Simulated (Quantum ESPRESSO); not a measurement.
# How the atoms of Li₂O vibrate

Li₂O (space group Fm3̄m, No. 225), with a = 4.491 Å. Drawn is one of the zone-centre modes. The arrows give direction and relative size of each atom's displacement. Modes computed with LDA in Quantum ESPRESSO (a plane-wave cutoff of 1143 eV and 12 × 12 × 12 k-points), at the computed lattice constants.

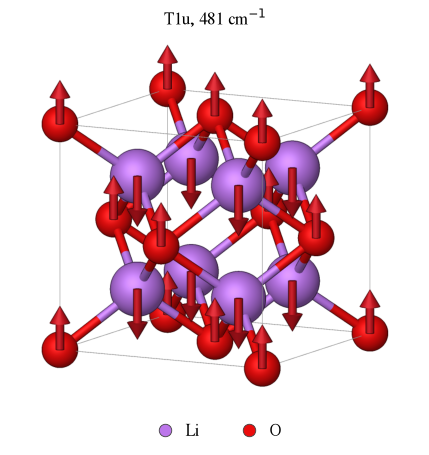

The T1u mode at 481 cm⁻¹ is threefold, so the motion can also point elsewhere; in it Li has 54 % of the kinetic energy. It absorbs infrared light. For polar vibrations these are the transverse frequencies; the longitudinal partner, which the crystal's own electric field lifts, lies higher.

Measured cost of this study's runs, whether or not they are used above (LDA, Li2O, 3 atoms, k-mesh 12×12×12, cutoff 84 Ry), on shared hosts:

| program | run | hardware | wall time |
| --- | --- | --- | --- |
| Quantum ESPRESSO's pw.x | SCF | 4 MPI ranks of Intel Xeon at 2.70GHz | 6.7 s |
| Quantum ESPRESSO's ph.x | phonons by linear response | 4 MPI ranks of Intel Xeon at 2.70GHz | 82 s |
| Quantum ESPRESSO's dynmat.x | zone-centre modes, IR and Raman | 1 thread of Intel Xeon at 2.70GHz | 0.63 s |

Each time is that of one step. Some steps read the files of earlier runs, which need not all be listed here.

[This study's Quantum ESPRESSO runs used version 7.5.]
